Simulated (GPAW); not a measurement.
# Collinear magnetic orders of CrSe2 with GPAW

Does CrSe2 prefer parallel or opposed moments, or none?

Method: PBE with U = 3.5 eV on Cr d; plane waves with GPAW's PAW setups, scalar-relativistic, in GPAW 26.7.0.

## (1) Set-up

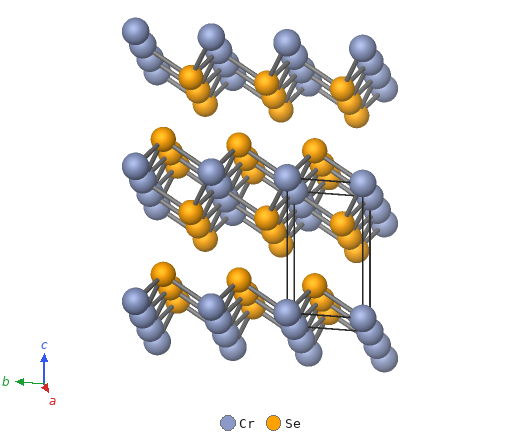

Start, viewed from a free direction; chromium light blue, selenium orange. 3×3×2 cells are drawn. Bonds to atoms that aren't drawn are left out. Some periodic images of atoms are drawn too.

The cell comes from a database of computed structures and need not be the stable phase.

## (2) Order 1, typed as ferro +

Parallel moments need no larger cell; this start tests for a ferromagnetic state only. A Hubbard U of customary size acts on the open shell; it was not fitted to this crystal.

order1.py

```python
import json
import numpy as np
from ase import Atoms
from ase.parallel import paropen, parprint
from gpaw import GPAW

atoms = Atoms(['Cr', 'Se', 'Se'],
    cell=[[3.5280658, 0.0, 0.0],
         [-1.7640329, 3.05539461, 0.0],
         [0.0, 0.0, 5.77302686]],
    scaled_positions=[[0.0, 0.0, 0.0],
         [0.66666667, 0.33333333, 0.75285101],
         [0.33333333, 0.66666667, 0.24714899]],
    pbc=True,
    magmoms=[3.0, 0.0, 0.0])
atoms.calc = GPAW(mode={'name': 'pw', 'ecut': 550},
    xc='PBE',
    kpts={'size': (8, 8, 4), 'gamma': True},
    occupations={'name': 'fermi-dirac', 'width': 0.05},
    convergence={'density': 1e-05, 'energy': 1e-05},
    maxiter=200,
    setups={'Cr': ':d,3.5'},
    symmetry={'tolerance': 1e-4},
    txt='order1.txt')
e = atoms.get_potential_energy(force_consistent=True)
res = {'free_energy': e, 'energy_sigma0': atoms.get_potential_energy(), 'fermi_energy': atoms.calc.get_fermi_level()}
res['moments'] = atoms.get_magnetic_moments().tolist()
res['total'] = atoms.get_magnetic_moment()
parprint('site moments (muB):', np.round(res['moments'], 3))
parprint(f"total moment: {res['total']:.3f} muB")
parprint(f'free energy: {e:.6f} eV')
atoms.calc.write('order1.gpw')
n = atoms.calc.get_pseudo_density()
up, down = (atoms.calc.get_pseudo_density(spin=i) for i in (0, 1))
np.savez('grids.npz', density=n, spin=up - down)
with paropen('results.json', 'w') as f:
    json.dump(res, f)
```

Launch:

```console
$ OMP_NUM_THREADS=1 mpirun -n 4 gpaw python order1.py > order1.log
```

Planned after this: run 2 (antiferro q=(0,0,1/2) +-); run 3 (antiferro q=(0,1/2,0) +-); start 4: no spin polarisation; energies of the orders. Settings of the main run: cutoff 550 eV, 8×8×2 k-mesh, fermi-dirac occupations, smearing width 0.05 eV, mesh matched on, collinear spin, starting moments 3 -3 0 0 0 0 μB.

What does the calculation give for the largest site moment?

Opposed moments of equal size cancel, so the cell has no net moment. Symmetry leaves 2 kinds of site among the 6 atoms, and equivalent atoms carry values of equal size. The lowest state found is antiferromagnetic, reached from the start antiferro q=(0,0,1/2) +-, with moments up to 3.10 μB.

* lowest state found: antiferromagnetic (started as antiferro q=(0,0,1/2) +-)
* largest site moment: 3.10 μB
* next state: ferromagnetic, 3.14 meV a seeded atom higher
* run without spin seeds, over the lowest: 3368 meV a seeded atom

The two lowest states lie so close that the mesh, the functional or spin–orbit coupling could swap them. Under a U a spinless open shell is left with part-filled orbitals, which the U penalises, so its energy is no clean measure of what the moments gain. This is the lowest of 4 finished starts, no proof of the ground state.

Wall times in the study that this comes from, which may hold more runs than are used here (GPAW, whole script, PBE+U, CrSe2, cutoff 550 eV), all on 4 MPI ranks of Intel Xeon 6975P-C (Granite Rapids), shared host:

| atoms | k-mesh | runs | wall time |
| --- | --- | --- | --- |
| 3 | 8×8×4 | 2 | 6.6 to 8.9 s each |
| 6 | 8×8×2 | 1 | 17 s |
| 6 | 8×4×4 | 1 | 43 s |

[Logs and program files are shortened in this print: banners, set-up blocks, solver, clock and traceback lines can be left out without a mark of their own.]

[Logs are printed without paths, hosts, clocks, repeated set-up lines and the standing remarks that a program may print on its own settings, such as how far it seeks lower states.]

[Hosts, paths, dates, database ids (printed as entryN), source tags and the programs' standing remarks are cut or masked in the printed files.]

[Where a cell is said to come from a database of computed structures, the database is the Materials Project.]
